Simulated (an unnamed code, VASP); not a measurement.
# Cross-check of MnSe between VASP and the unnamed code

Aim: how closely do two programs agree when they are given the same cell, functional and k mesh? The cell comes out of the VASP series on this material, whose earlier steps may have relaxed, scaled or displaced it; both programs get it as it stands.

Calculated with the unnamed code; plane waves, with VASP 6.6.1 beside it; relaxation of cell and atoms at LDA.

## 1. The structure

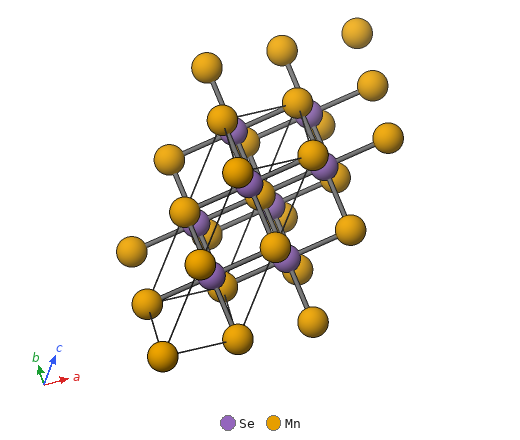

Start, viewed from a free direction; selenium purple, manganese orange. 2×2×1 cells are drawn. Bonds to atoms that aren't drawn are left out. Some periodic images of atoms are drawn too.

## 2. The unnamed code: relaxation of cell and atoms, LDA

The unnamed code runs on its default PAW (the set named soft_2) files.

The relaxed volume is the usual yardstick between codes: its relative difference is about their pressure difference at one cell divided by the bulk modulus.

Input file input.yaml:

```yaml
crystal:
  lattice:
    - [0.0, 2.5904636321, 2.5904636321]
    - [2.5904636321, 0.0, 2.5904636321]
    - [5.2025686491, 5.2025686491, -0.021641385]
  atoms:
    - { symbol: Se, position: [0.5, 0.5, 0.25] }
    - { symbol: Se, position: [0.5, 0.5, 0.75] }
    - { symbol: Mn, position: [0.0, 0.0, 0.0], spin: 4.0 }
    - { symbol: Mn, position: [0.0, 0.0, 0.5], spin: -4.0 }
hamiltonian:
  xc: lda
  pseudopotentials: { kind: paw }
magnetization:
  spin_polarized: true
kpoints:
  mp_grid: { grid: [8, 8, 8] }
scf:
  occupations: { method: gaussian, width: 0.03 }
relax:
  f_tol: 0.01
  max_steps: 60
  cell: { stress_tol: 0.05 }
output:
  forces: true
  stress: true
  write_density: true
  write_potential: true
  elf: true
  volumetric_format: npy
```

Launch:

```sh
> dft run input.yaml --threads 4 --pin off --max-ram 9216MiB --backend cpu --events-out ev --progress --plain --runs-dir out
```

Numbers of over 12 decimals in the logs are rounded to 6 here.

Output:

```text
Engine: dft, aarch64-unknown-linux-gnu
Pseudopotentials: kind: paw
Pseudopotential: Se, paw, valence charge 16, recommended cutoff 420 eV (normal), Se.paw
Pseudopotential: Mn, paw, valence charge 15, recommended cutoff 420 eV (normal), Mn.paw
Functional definition: SPW92
  exchange = slater_x
  correlation = pw_c
Crystal: 4 atoms, lattice volume = 69.969 Å³
Basis set: ecut = 420 eV, 1377 PW (Γ)
Bands: 42, of which v1, the nominal top of the filled ones, is band 31 counted from 1 (30 counted from 0)
Symmetry: 12 space group operations
Space group: R-3m (ITA 166), of the structure as read, at distance tolerance 4.1e-5 Å
Magnetic group: BNS 166.102 (UNI 1332), of the structure as read, at distance tolerance 4.1e-5 Å
k-points: 65 of 512
Non-local potential: Se, projectors of the file, l = 0: 2, l = 1: 2, l = 2: 3, l = 3: 1
Non-local potential: Mn, projectors of the file, l = 0: 3, l = 1: 2, l = 2: 3, l = 3: 1
PAW form: soft (Blöchl's): semilocal exchange-correlation on the pseudo side does not see the compensation charge
PAW frozen core: Se, regenerated for the run's functional, and the local potential with it (the file was generated under x = pbe(κ = 0.804, μ = 0.219515), c = pbe(β = 0.066725))
PAW frozen core: Mn, regenerated for the run's functional, and the local potential with it (the file was generated under x = pbe(κ = 0.804, μ = 0.219515), c = pbe(β = 0.066725))
PAW one-centre angular grid: Se, 590 points (default); XC on 64 Gauss nodes
PAW one-centre angular grid: Mn, 590 points (default); XC on 64 Gauss nodes
Initial density: superposition of atomic densities (chi_scale 0.1, normalization cell, long waves kept (reshape's long-wave potential 0.00 eV rms))
Starting moments: Σ|m| = 8 μB on 2 of 4 sites
Starting magnetic order: antiferromagnet; a translation exchanges its spin sublattices: spin-degenerate at every k-point
Initial wavefunctions: pseudopotential atomic-orbital guess
Functional: x = slater, c = lda
SCF iter   1: F=—  HF=-18449.762326 eV  |F-HF|=—  |Δ(HF+E_count)|=         —  Δρ=7.77e-2 (↑7.77e-2 ↓7.77e-2)  dr2=1.64e1  dr2_m=3.43e-1  M=0.000 μB ∫|m|=7.788 μB  β_m=0.30  ethr=3.10e-3  ⟨swp⟩=4.8  Hψ=9336  notcnv=0  defer=4
Mixer restart at iter 1: flushing history
preconditioner: auto → Kerker (q_TF=auto, 2.674 Å⁻¹)  [metal: Δε(μ)=0.002 eV  Ē_g=8.639 eV  σ=0.030 eV  W_gap=0.05  n_scr=28 (ndim 8)  ℏωp=22.6 eV  f_vac=0.000  D(μ)=4.39/eV (n_scr^D=36)]
spin=Collinear: Kerker preconditioning applied to the charge; magnetization (m = ρ↑ − ρ↓) channel mixes plain (no charge-response kernel on spin).
SCF iter   2: F=—  HF=-18449.682630 eV  |F-HF|=—  |Δ(HF+E_count)|=   7.97e-2  Δρ=3.54e-2 (↑3.54e-2 ↓3.54e-2)  dr2=4.32e0  dr2_m=9.11e-2  M=0.000 μB ∫|m|=7.917 μB  β_m=0.41  ethr=3.10e-3  ⟨swp⟩=3.0  Hψ=5906  notcnv=0  defer=313
SCF iter   3: F=—  HF=-18449.648697 eV  |F-HF|=—  |Δ(HF+E_count)|=   3.39e-2  Δρ=1.32e-2 (↑1.32e-2 ↓1.32e-2)  dr2=6.88e-1  dr2_m=5.55e-3  M=0.000 μB ∫|m|=7.989 μB  β_m=0.61  ethr=3.10e-3  ⟨swp⟩=2.7  Hψ=4105  notcnv=0  defer=309
SCF iter   4: F=—  HF=-18449.369500 eV  |F-HF|=—  |Δ(HF+E_count)|=   2.79e-1  Δρ=7.01e-3 (↑7.01e-3 ↓7.01e-3)  dr2=6.85e-2  dr2_m=1.32e-3  M=0.000 μB ∫|m|=8.109 μB  β_m=0.81  ethr=1.11e-3  ⟨swp⟩=3.1  Hψ=4426  notcnv=0  defer=286
SCF iter   5: F=—  HF=-18449.433829 eV  |F-HF|=—  |Δ(HF+E_count)|=         —  Δρ=4.04e-3 (↑4.04e-3 ↓4.04e-3)  dr2=8.58e-3  dr2_m=8.41e-3  M=0.000 μB ∫|m|=8.229 μB  β_m=0.81  ethr=1.10e-4  ⟨swp⟩=3.1  Hψ=4151  notcnv=0  defer=284
Mixer restart at iter 5: flushing history
SCF iter   6: F=—  HF=-18449.435435 eV  |F-HF|=—  |Δ(HF+E_count)|=   1.61e-3  Δρ=1.46e-3 (↑1.46e-3 ↓1.46e-3)  dr2=6.61e-4  dr2_m=1.15e-3  M=0.000 μB ∫|m|=8.237 μB  β_m=0.90  ethr=1.38e-5  ⟨swp⟩=2.0  Hψ=4876  notcnv=0  defer=284
SCF iter   7: F=—  HF=-18449.435521 eV  |F-HF|=—  |Δ(HF+E_count)|=   8.66e-5  Δρ=8.58e-4 (↑8.58e-4 ↓8.58e-4)  dr2=1.67e-3  dr2_m=2.30e-5  M=0.000 μB ∫|m|=8.240 μB  β_m=0.72  ethr=1.07e-6  ⟨swp⟩=2.0  Hψ=5329  notcnv=0  defer=284
SCF iter   8: F=—  HF=-18449.434723 eV  |F-HF|=—  |Δ(HF+E_count)|=   7.98e-4  Δρ=1.56e-4 (↑1.56e-4 ↓1.56e-4)  dr2=4.68e-5  dr2_m=7.98e-7  M=0.000 μB ∫|m|=8.239 μB  β_m=0.86  ethr=1.07e-6  ⟨swp⟩=2.0  Hψ=5113  notcnv=0  defer=284
SCF iter   9: F=—  HF=-18449.434745 eV  |F-HF|=—  |Δ(HF+E_count)|=   2.19e-5  Δρ=9.32e-5 (↑9.32e-5 ↓9.32e-5)  dr2=6.50e-6  dr2_m=4.04e-6  M=0.000 μB ∫|m|=8.237 μB  β_m=0.81  ethr=7.55e-8  ⟨swp⟩=2.0  Hψ=4524  notcnv=0  defer=284
SCF iter  10: F=—  HF=-18449.434740 eV  |F-HF|=—  |Δ(HF+E_count)|=   4.73e-6  Δρ=2.53e-5 (↑2.53e-5 ↓2.53e-5)  dr2=2.04e-6  dr2_m=1.33e-8  M=0.000 μB ∫|m|=8.236 μB  β_m=0.90  ethr=1.05e-8  ⟨swp⟩=2.0  Hψ=4419  notcnv=0  defer=284
SCF iter  11: F=—  HF=-18449.434741 eV  |F-HF|=—  |Δ(HF+E_count)|=   5.59e-7  Δρ=1.71e-5 (↑1.71e-5 ↓1.71e-5)  dr2=5.56e-7  dr2_m=7.93e-9  M=0.000 μB ∫|m|=8.237 μB  β_m=0.95  ethr=3.29e-9  ⟨swp⟩=2.0  Hψ=3276  notcnv=0  defer=284
SCF iter  12: F=—  HF=-18449.434741 eV  |F-HF|=—  |Δ(HF+E_count)|=   4.93e-8  Δρ=1.76e-6 (↑1.76e-6 ↓1.76e-6)  dr2=3.70e-9  dr2_m=1.33e-9  M=0.000 μB ∫|m|=8.237 μB  β_m=0.98  ethr=8.97e-10  ⟨swp⟩=2.0  Hψ=3470  notcnv=0  defer=284
SCF iter  13: F=-18449.434741 eV  HF=-18449.434741 eV  |F-HF|=9.46e-11  |Δ(HF+E_count)|=  3.75e-10  Δρ=3.56e-7 (↑3.56e-7 ↓3.56e-7)  dr2=1.38e-10  dr2_m=4.43e-11  M=0.000 μB ∫|m|=8.237 μB  ethr=5.96e-12  ⟨swp⟩=4.9  Hψ=12902  notcnv=0
SCF 1 converged in 13 iterations: F = -18449.434741 eV  dr2 = 1.38e-10
  greatest PAW one-centre occupation: 1.004 electrons in one spin orbital (limit 2), on the Mn atom at site 3 (counted from 0), in its partial waves of l = 1
relax step   1: F+E_penalty+E_count = -18449.43474086 eV  Δ(F+E_penalty+E_count) = +0.000e0 eV  max|allowed force component| = 2.524e-29 eV/Å  Δτ_max = 0.0000 Å  P = +0.492 GPa  Ω = 69.969 Å³  (13 SCF iters, dr2 threshold 1.00e-7 eV, accepted)
[...]
relax step   2: F+E_penalty+E_count = -18449.43557461 eV  Δ(F+E_penalty+E_count) = -8.337e-4 eV  max|allowed force component| = 1.008e-28 eV/Å  Δτ_max = 0.0000 Å  P = +0.118 GPa  Ω = 70.355 Å³  energy of the carried Pulay correction = -1.003e-4 eV  (6 SCF iters, dr2 threshold 4.00e-7 eV, accepted)
[...]
relax step   3: F+E_penalty+E_count = -18449.43560798 eV  Δ(F+E_penalty+E_count) = -3.337e-5 eV  max|allowed force component| = 2.011e-28 eV/Å  Δτ_max = 0.0000 Å  P = -0.001 GPa  Ω = 70.479 Å³  energy of the carried Pulay correction = -1.324e-4 eV  (6 SCF iters, dr2 threshold 5.24e-8 eV, accepted)
[...]
relax step   4: F+E_penalty+E_count = -18449.43574863 eV  Δ(F+E_penalty+E_count) = -1.406e-4 eV  max|allowed force component| = 1.257e-29 eV/Å  Δτ_max = 0.0000 Å  P = +0.000 GPa  Ω = 70.479 Å³  stress off target by 5.11e-3 GPa  SCF on the basis re-selected at this cell (its energy is not comparable with the rows above)  (8 SCF iters)
basis re-selected at this cell: Δ(F+E_penalty+E_count) = -1.406e-4 eV, ΔP = +0.001 GPa vs the last step (what re-selecting the basis moved, of the pressure what is left beyond the Pulay correction that the steps carried, after the strain that the cell walked since its last selection, with what the two solves' SCF thresholds leave and, on support functions, any second-order correction that the steps lacked; it is no m [...]
SCF converged after 8 iterations
Magnetization: 0.0000 μB (31.0000 up, 31.0000 down)
Absolute magnetization: 8.2856 μB (∫|ρ↑−ρ↓|, with the PAW one-centre terms)
Spin contamination: 4.3709 ħ² per cell (⟨S²⟩ above its minimum at these occupations)
Per-site moments (μB) at R_I (Å): [(7.478455296528937e-16, 1.073388), (-7.502940290915321e-16, 1.073388), (3.884236, 1.073388), (-3.884236, 1.073388)]
Free energy (F): -18449.435749 eV
Harris-Foulkes:  -18449.435749 eV  (|F-HF|=3.64e-12)
Internal energy: -18449.435463 eV  (E = F + TS)
E sigma→0 (E₀):  -18449.435606 eV
Entropy (-TS):   -0.000286 eV (-0.071 meV/atom)
Fermi energy:    12.907206 eV
--- Per-component energies (eV) ---
  E_band       = -1185.702907
  E_kinetic    = 847.093978
  E_local      = -8315.677529  (includes V_loc(G=0)·N_el)
  E_nonlocal   = -666.650506
  E_hartree    = 3812.156038
  E_xc         = -430.794424
  E_vxc        = -484.770877  (∫ρ·V_xc dr)
  E_paw        = -6151.658887  (= ΣΔE_a)
  E_vpaw       = -190.008751  (= ΣTr[D̂ρ^β])
  E_aug_tail   = -0.001195  (compensation charges beyond the density's cutoff)
  E_ewald      = -7549.105568
  E_core_change = 5.202631  (= ΣΔE_core)
  E_smearing   = -0.000286  (= −TS)
  E_closure    = -0.000000  (closes the sum)
  Σ components = -18449.435749   (vs F -18449.435749, Δ=0.00e0)
--- Forces (eV/Å), atoms counted from 1 ---
  atom   1  Se     0.00000000     0.00000000    -0.00000000
  atom   2  Se    -0.00000000    -0.00000000     0.00000000
  atom   3  Mn     0.00000000    -0.00000000    -0.00000000
  atom   4  Mn     0.00000000     0.00000000    -0.00000000
  max |Σ_I F_I| component: 2.73e-29 eV/Å
--- Stress (GPa, compression-positive) ---
        0.000160       0.002476      -0.002476
        0.002476       0.000160      -0.002476
       -0.002476      -0.002476       0.000160
  P = ⅓ Tr σ = 0.0002 GPa (0.002 kbar)
--- Band table (eV; the first three rows and the last of 130) ---
  k-point 0 ↑: bands = [... 27 lower, 11.3780, 11.5930, 11.5930, 11.5966, 13.3586, 13.3586, 13.4798, 15.3406, ... 7 higher]
  k-point 1 ↑: bands = [... 27 lower, 10.9842, 11.2718, 12.0101, 12.0101, 13.3481, 13.3481, 13.4874, 15.4363, ... 7 higher]
  k-point 2 ↑: bands = [... 27 lower, 10.5630, 10.7914, 12.4955, 12.4955, 13.3222, 13.3222, 13.4472, 15.2050, ... 7 higher]
  k-point 64 ↓: bands = [... 27 lower, 10.5314, 10.7188, 11.4007, 12.0030, 13.6164, 13.6904, 13.8890, 14.0341, ... 7 higher]
--- Relaxed structure (3 steps of the walk, 3 accepted, 1 SCFs on fresh bases) ---
  F+E_penalty+E_count = -18449.43574863 eV   max|allowed force component| = 1.257e-29 eV/Å   (the final SCF, on the basis selected at the relaxed cell)
  cell:  # Å, volume = 70.4788 Å³
    - [1.2477382842213114e-11, 2.601959, 2.601959]
    - [2.601959, 1.2477382842213114e-11, 2.601959]
    - [5.204693, 5.204693, -0.00077435]
  atoms:
    - { symbol: Se, position: [0.500000, 0.500000, 0.25] }
    - { symbol: Se, position: [0.500000, 0.500000, 0.75] }
    - { symbol: Mn, position: [0, 0, 0] }
    - { symbol: Mn, position: [0, 0, 0.5] }
```

The job ended after 17 s (4 threads of Arm Neoverse V1, shared host; peak memory 0.6 GiB; 62 s of CPU time).

(Continued in part 2 of 2.)

[Lines on the potential files, build, host, timing and source positions are cut from VASP's logs without a mark.]

[Logs are printed without paths, hosts, clocks, repeated set-up lines and the standing remarks that a program may print on its own settings, such as how far it seeks lower states.]

[Hosts, paths, dates, database ids (printed as entryN), source tags and the programs' standing remarks are cut or masked in the printed files.]
